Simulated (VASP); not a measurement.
# Infrared lines of ZnS

Sphalerite (ZnS), cubic, space group F4̄3m (No. 216); a = 5.446 Å. The modes were computed with PBE in VASP (10 × 10 × 10 k-points), at the computed lattice constants. Each line is drawn with a width of 12 cm⁻¹, chosen for the plot; the lines are those of transverse modes, and the longitudinal ones of polar modes lie higher.

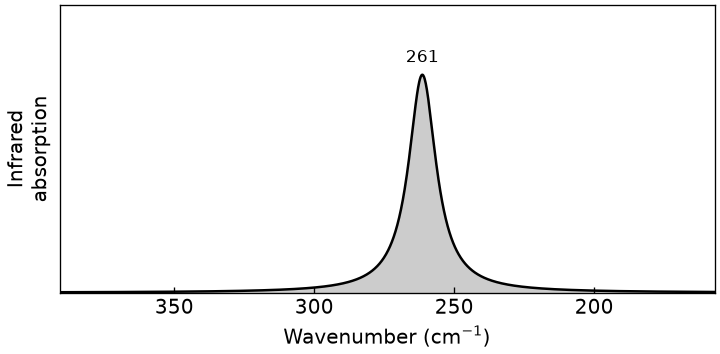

With two atoms in the primitive cell there are 3 optical modes. The two transverse ones lie at 261.4 cm⁻¹; the longitudinal one is lifted by its electric field.

The run (VASP, DFPT phonons and dielectric response, PBE, ZnS, 2 atoms, k-mesh 10×10×10, cutoff 450 eV) took 4.2 min on 8 MPI ranks of AMD EPYC 7R43 (Zen 3), shared host.
